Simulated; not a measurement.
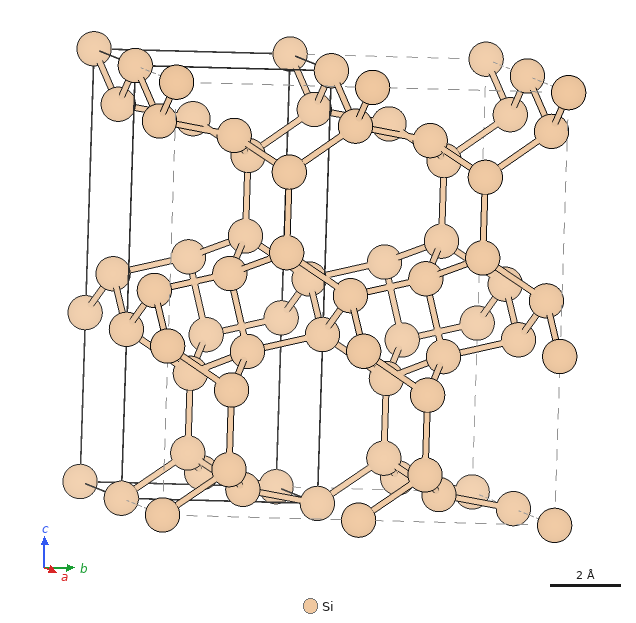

The figure gives a ball-and-stick picture of the atoms, viewed slightly off an axis. The picture spans 2×2×1 cells, one unit cell being drawn with solid lines.

Si, a = 3.79 Å, b = 5.65 Å, c = 12.81 Å, α = 89.80°, β = 84.23°, γ = 72.07°.

Level of theory and settings: unnamed code, DFT r2SCAN, scalar-relativistic, plane waves, PAW, a cutoff energy of 500 eV, k-points about 0.25 Å⁻¹ apart, Gaussian smearing of 0.05 eV, no spin polarisation.

> Is it conducting or gapped at this level?

A semiconductor at this level, with a gap of 0.64 eV on the k-mesh (the true edges may lie between mesh points, so the gap can be somewhat smaller).

> Which way would the volume go on relaxing?

The computed pressure is 0.8 GPa (compressed: it would expand). The stress isn't hydrostatic: its largest component is 7.4 GPa.

The initial geometry was a structure listed in the Materials Project. The cell was then strained or its atoms displaced on purpose. It was run through an electronic-structure code as a DFT input.

At this level of theory the run's own cell isn't at rest (forces up to 1.6 eV/Å), so its distances can differ from those at equilibrium, the more so the softer the solid.

Time and hardware: the r2SCAN single point behind this (12 atoms in its input) took 43 s (wall time) on 2 threads of Intel Xeon Platinum 8488C (Sapphire Rapids), with a peak memory of 1.5 GiB. The command was `dft run input.yaml --threads 2 --pin off --max-ram 5120MiB --backend cpu --events-out ev --progress --plain --runs-dir out`. The host was shared, so the time is rough. The program was a development build.
